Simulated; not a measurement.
# TiPd: energies, forces and stress near the listed structure, part 2 of 2

A set of self-consistent runs on TiPd under moves of single atoms, swapped elements, to map its energy surface near the listed cell.

DFT PBEsol, scalar-relativistic, plane waves, PAW. Earlier steps stand in the parts before.

### 6 Substitution of an element, cell strained: Ti → Hf, first probe

The change: Hf takes all sites of Ti, and lengths are scaled by 1.030 as a first guess of the size; strain xx, yy, zz, yz, xz, xy = +4.4, +4.4, +4.4, +0.0, +0.0, +0.0 %.

File input.yaml:

```yaml
crystal:
  lattice:
    - [3.4197196736, 0.0, 0.0]
    - [0.0, 3.4197196736, 0.0]
    - [0.0, 0.0, 3.4197196736]
  atoms:
    - { symbol: Hf, position: [0.5, 0.5, 0.5] }
    - { symbol: Pd, position: [0.0, 0.0, 0.0] }
basis:
  ecutwfc: 420
kpoints:
  mp_grid: { grid: [6, 6, 6] }
hamiltonian:
  xc: pbesol
scf:
  occupations: { method: gaussian, width: 0.1 }
output:
  forces: true
  stress: true
  eigenvalues: true
```

On the command line:

```bash
dft run input.yaml --threads 1 --pin off --max-ram 1331MiB --backend cpu --events-out ev --progress --plain --runs-dir out
```

The log of the run (excerpt; [...] marks lines left out):

```text
Warning: RAYON_NUM_THREADS=1 ignored (pool sized by the plan → 1); use --threads N
[...]
Pseudopotentials: kind: paw
Pseudopotential: Hf, paw, valence charge 26, recommended cutoff 420 eV (normal), Hf.paw
Pseudopotential: Pd, paw, valence charge 18, recommended cutoff 420 eV (normal), Pd.paw
Functional definition: PBEsol
[...]
Crystal: 2 atoms, lattice volume = 39.992 Å³
Basis set: ecut = 420 eV, 751 PW (Γ), exchange–correlation on 48×48×48 points (8 copies of the dense FFT grid, shifted against one another)
Bands: 27, of which v1, the nominal top of the filled ones, is band 22 counted from 1 (21 counted from 0)
Symmetry: 48 space group operations
Space group: Pm-3m (ITA 221), of the structure as read, at distance tolerance 3.4e-5 Å
k-points: 20 of 216
[...]
SCF iter   1: F=—  HF=-22505.630676 eV  |F-HF|=—  |Δ(HF+E_count)|=         —  Δρ=8.33e-3  dr2=3.38e-2  ethr=1.77e-3  ⟨swp⟩=5.2  Hψ=2015  notcnv=0
[...]
SCF iter   7: F=-22505.626026 eV  HF=-22505.626026 eV  |F-HF|=7.14e-9  |Δ(HF+E_count)|=   5.33e-9  Δρ=4.01e-6  dr2=6.97e-9  ethr=2.27e-10  ⟨swp⟩=5.0  Hψ=1817  notcnv=0
[...]
SCF converged after 7 iterations
Free energy (F): -22505.626026 eV
[...]
E sigma→0 (E₀):  -22505.617586 eV
Entropy (-TS):   -0.016879 eV (-8.439 meV/atom)
Fermi energy:    18.572757 eV
[...]
--- Forces (eV/Å), atoms counted from 1 ---
  atom   1  Hf     0.00000000     0.00000000     0.00000000
  atom   2  Pd    -0.00000000     0.00000000     0.00000000
[...]
--- Stress (GPa, compression-positive) ---
      -15.086924       0.000000       0.000000
        0.000000     -15.086924       0.000000
        0.000000       0.000000     -15.086924
  P = ⅓ Tr σ = -15.0869 GPa (-150.869 kbar)
--- Band table (eV; the first three rows and the last of 20) ---
  k-point 0: bands = ["-66.2187", "-44.1893", "-31.9406", "-31.9406", "-31.9406", "-12.6899", "-12.6899", "-12.6899", "5.8451", "5.8451", "5.8451", "5.8461", "5.8461", "5.8461", "5.8643", "11.0651", "13.9590", "13.9590", "15.6574", "15.6574", "15.6574", "19.2574", "19.2574", "22.5352", [...]
[...]
```

Wall time 4.5 s (1 thread of an x86-64 CPU, shared host); peak memory 0.33 GiB.

### 7 Substitution of an element, cell strained: Ti → Hf

Changes to input.yaml since step 6:

```diff
@@ -11,3 +11,3 @@
 kpoints:
-  mp_grid: { grid: [6, 6, 6] }
+  mp_grid: { grid: [12, 12, 12] }
 hamiltonian:
@@ -20 +20,2 @@
   eigenvalues: true
+  populations: true
```

On the command line:

```bash
dft run input.yaml --threads 1 --pin off --max-ram 1331MiB --backend cpu --events-out ev --progress --plain --runs-dir out
```

The log of the run (excerpt; [...] marks lines left out):

```text
Warning: RAYON_NUM_THREADS=1 ignored (pool sized by the plan → 1); use --threads N
[...]
[... 4 set-up lines as earlier in the session ...]
[...]
Crystal: 2 atoms, lattice volume = 39.992 Å³
Basis set: ecut = 420 eV, 751 PW (Γ), exchange–correlation on 48×48×48 points (8 copies of the dense FFT grid, shifted against one another)
Bands: 27, of which v1, the nominal top of the filled ones, is band 22 counted from 1 (21 counted from 0)
[... 2 set-up lines as earlier in the session ...]
k-points: 84 of 1728
[...]
SCF iter   1: F=—  HF=-22505.665926 eV  |F-HF|=—  |Δ(HF+E_count)|=         —  Δρ=8.45e-3  dr2=3.32e-2  ethr=1.77e-3  ⟨swp⟩=5.3  Hψ=8480  notcnv=0
[...]
SCF iter   6: F=-22505.660897 eV  HF=-22505.660897 eV  |F-HF|=2.50e-8  |Δ(HF+E_count)|=   2.48e-7  Δρ=1.93e-5  dr2=8.34e-8  ethr=2.27e-10  ⟨swp⟩=4.4  Hψ=10317  notcnv=0
[...]
SCF converged after 6 iterations
Free energy (F): -22505.660897 eV
[...]
E sigma→0 (E₀):  -22505.655040 eV
Entropy (-TS):   -0.011716 eV (-5.858 meV/atom)
Fermi energy:    18.570499 eV
[...]
--- Forces (eV/Å), atoms counted from 1 ---
  atom   1  Hf     0.00000000    -0.00000000    -0.00000000
  atom   2  Pd     0.00000000    -0.00000000    -0.00000000
[...]
--- Stress (GPa, compression-positive) ---
      -15.235774       0.000000       0.000000
        0.000000     -15.235774       0.000000
        0.000000       0.000000     -15.235774
  P = ⅓ Tr σ = -15.2358 GPa (-152.358 kbar)
--- Band table (eV; the first three rows and the last of 84) ---
[... band rows left out ...]
[...]
--- Löwdin populations: 2 sites ---
  site symbol       q [e]
     0     Hf     26.2965
     1     Pd     17.1819
  spilling = 0.011856 (of n_electrons = 44.000000)
```

It took 13 s on 1 thread of an x86-64 CPU, shared host; peak memory 0.38 GiB.

Per atom:

```
atom  Löwdin electrons
 Hf1             26.30
 Pd2             17.18
```

The Löwdin counts miss 0.52 of the 44 electrons, which the atomic orbitals do not span, so they are no charges.

### 8 One atom moved

The change: atom 2 (Pd) moved by 0.09 Å.

File input.yaml:

```yaml
crystal:
  lattice:
    - [3.18, 0.0, 0.0]
    - [0.0, 3.18, 0.0]
    - [0.0, 0.0, 3.18]
  atoms:
    - { symbol: Ti, position: [0.5, 0.5, 0.5] }
    - { symbol: Pd, position: [-0.0222735849, -0.0081037736, -0.0154654088] }
basis:
  ecutwfc: 420
kpoints:
  mp_grid: { grid: [12, 12, 12] }
hamiltonian:
  xc: pbesol
scf:
  occupations: { method: gaussian, width: 0.1 }
output:
  forces: true
  stress: true
  eigenvalues: true
```

On the command line:

```bash
dft run input.yaml --threads 1 --pin off --max-ram 1331MiB --backend cpu --events-out ev --progress --plain --runs-dir out
```

The log of the run (excerpt; [...] marks lines left out):

```text
Warning: RAYON_NUM_THREADS=1 ignored (pool sized by the plan → 1); use --threads N
[...]
[... 4 set-up lines as earlier in the session ...]
[...]
Crystal: 2 atoms, lattice volume = 32.157 Å³
Basis set: ecut = 420 eV, 619 PW (Γ), exchange–correlation on 48×48×48 points (8 copies of the dense FFT grid, shifted against one another)
Bands: 19, of which v1, the nominal top of the filled ones, is band 15 counted from 1 (14 counted from 0)
Symmetry: 1 space group operations
Space group: P1 (ITA 1), of the structure as read, at distance tolerance 3.2e-5 Å
k-points: 868 of 1728 (time reversal used)
[...]
SCF iter   1: F=—  HF=-9381.481142 eV  |F-HF|=—  |Δ(HF+E_count)|=         —  Δρ=9.72e-3  dr2=2.97e-2  ethr=1.77e-3  ⟨swp⟩=4.8  Hψ=66772  notcnv=0
[...]
SCF iter   6: F=-9381.474182 eV  HF=-9381.474182 eV  |F-HF|=1.33e-9  |Δ(HF+E_count)|=   7.13e-9  Δρ=2.22e-6  dr2=1.69e-9  ethr=1.23e-10  ⟨swp⟩=1.9  Hψ=54320  notcnv=0
[...]
SCF converged after 6 iterations
Free energy (F): -9381.474182 eV
[...]
E sigma→0 (E₀):  -9381.466654 eV
Entropy (-TS):   -0.015057 eV (-7.528 meV/atom)
Fermi energy:    16.813575 eV
[...]
--- Forces (eV/Å), atoms counted from 1 ---
  atom   1  Ti    -0.20102742    -0.07366188    -0.14020433
  atom   2  Pd     0.20111667     0.07366370     0.14022437
[...]
--- Stress (GPa, compression-positive) ---
       -6.776462       0.053218       0.101466
        0.053218      -6.728995       0.037071
        0.101467       0.037071      -6.745693
  P = ⅓ Tr σ = -6.7504 GPa (-67.504 kbar)
--- Band table (eV; the first three rows and the last of 868) ---
  k-point 0: bands = ["-68.2415", "-40.4852", "-33.9608", "-33.9580", "-33.9537", "-16.7460", "-16.7443", "-16.7424", "9.4688", "11.6880", "11.7014", "13.7694", "13.7960", "13.7963", "17.2205", "17.2444", "18.9064", "18.9078", "18.9347"]
[...]
```

Run time: 86 s. Hardware: 1 thread of an x86-64 CPU, shared host; peak memory 0.81 GiB.

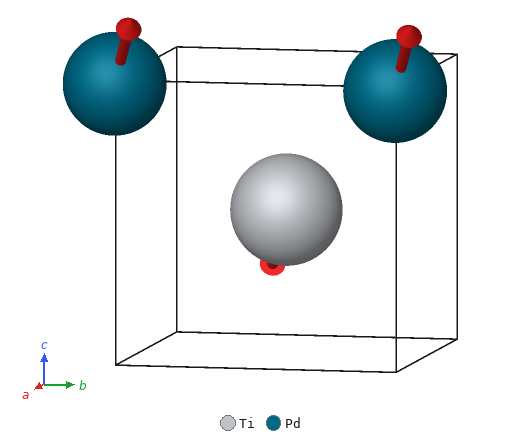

The distorted cell with the forces as red arrows; the longest stands for 0.26 eV/Å.

### 9 A single atom displaced

What differs from the listed cell: atom 2 (Pd) moved by 0.23 Å.

Changes to input.yaml since step 8:

```diff
@@ -7,3 +7,3 @@
     - { symbol: Ti, position: [0.5, 0.5, 0.5] }
-    - { symbol: Pd, position: [-0.0222735849, -0.0081037736, -0.0154654088] }
+    - { symbol: Pd, position: [-0.0526069182, 0.0451006289, 0.0143081761] }
 basis:
```

On the command line:

```bash
dft run input.yaml --threads 1 --pin off --max-ram 1331MiB --backend cpu --events-out ev --progress --plain --runs-dir out
```

The log of the run (excerpt; [...] marks lines left out):

```text
Warning: RAYON_NUM_THREADS=1 ignored (pool sized by the plan → 1); use --threads N
[...]
[... 4 set-up lines as earlier in the session ...]
[...]
Crystal: 2 atoms, lattice volume = 32.157 Å³
Basis set: ecut = 420 eV, 619 PW (Γ), exchange–correlation on 48×48×48 points (8 copies of the dense FFT grid, shifted against one another)
Bands: 19, of which v1, the nominal top of the filled ones, is band 15 counted from 1 (14 counted from 0)
[... 2 set-up lines as earlier in the session ...]
k-points: 868 of 1728 (time reversal used)
[...]
SCF iter   1: F=—  HF=-9381.417111 eV  |F-HF|=—  |Δ(HF+E_count)|=         —  Δρ=9.59e-3  dr2=2.91e-2  ethr=1.77e-3  ⟨swp⟩=4.8  Hψ=66988  notcnv=0
[...]
SCF iter   6: F=-9381.410648 eV  HF=-9381.410648 eV  |F-HF|=3.75e-9  |Δ(HF+E_count)|=   5.68e-9  Δρ=4.27e-6  dr2=6.25e-9  ethr=2.80e-10  ⟨swp⟩=2.0  Hψ=58481  notcnv=0
[...]
SCF converged after 6 iterations
Free energy (F): -9381.410648 eV
[...]
E sigma→0 (E₀):  -9381.402192 eV
Entropy (-TS):   -0.016912 eV (-8.456 meV/atom)
Fermi energy:    16.807036 eV
[...]
--- Forces (eV/Å), atoms counted from 1 ---
  atom   1  Ti    -0.51570822     0.44959044     0.14542256
  atom   2  Pd     0.51583937    -0.44961646    -0.14536863
[...]
--- Stress (GPa, compression-positive) ---
       -5.151188      -0.851465      -0.259092
       -0.851466      -4.972902       0.222333
       -0.259093       0.222334      -4.656051
  P = ⅓ Tr σ = -4.9267 GPa (-49.267 kbar)
--- Band table (eV; the first three rows and the last of 868) ---
  k-point 0: bands = ["-68.2873", "-40.4365", "-34.0239", "-34.0093", "-33.9823", "-16.7102", "-16.7025", "-16.6900", "9.4852", "11.6184", "11.6991", "13.6371", "13.7967", "13.8013", "17.1116", "17.2540", "18.8496", "18.8673", "19.0282"]
[...]
```

It took 87 s on 1 thread of an x86-64 CPU, shared host; peak memory 0.8 GiB.

### 10 Summary of results

The summary covers parts 1 to 2.

```
step                                                case  energy (meV/atom)  pressure (GPa)  largest force (eV/Å)  gap on the mesh (eV)
   3         one element swapped, cell strained: Pd → Pt                n/a           -18.5                  0.00                  0.00
   5                                      one atom moved               +0.0            -4.9                  0.65                  0.00
   7  substitution of an element, cell strained: Ti → Hf                n/a           -15.2                  0.00                  0.00
   8                                      one atom moved              -31.1            -6.8                  0.26                  0.00
   9                             a single atom displaced               +1.1            -4.9                  0.70                  0.00
```

Energies are counted from step 5, with the smearing taken to zero. Other atoms or functionals have another zero of energy (n/a). A gap of 0.00 means none on the mesh at this level.

**Reading.** Among the distorted cells of the listed formula and level the largest force, 0.70 eV/Å, comes in step 9, shared by 2 atoms. The distorted cells of the listed formula and level show no gap on the mesh. Spin-orbit coupling is left out for Hf, Pt.
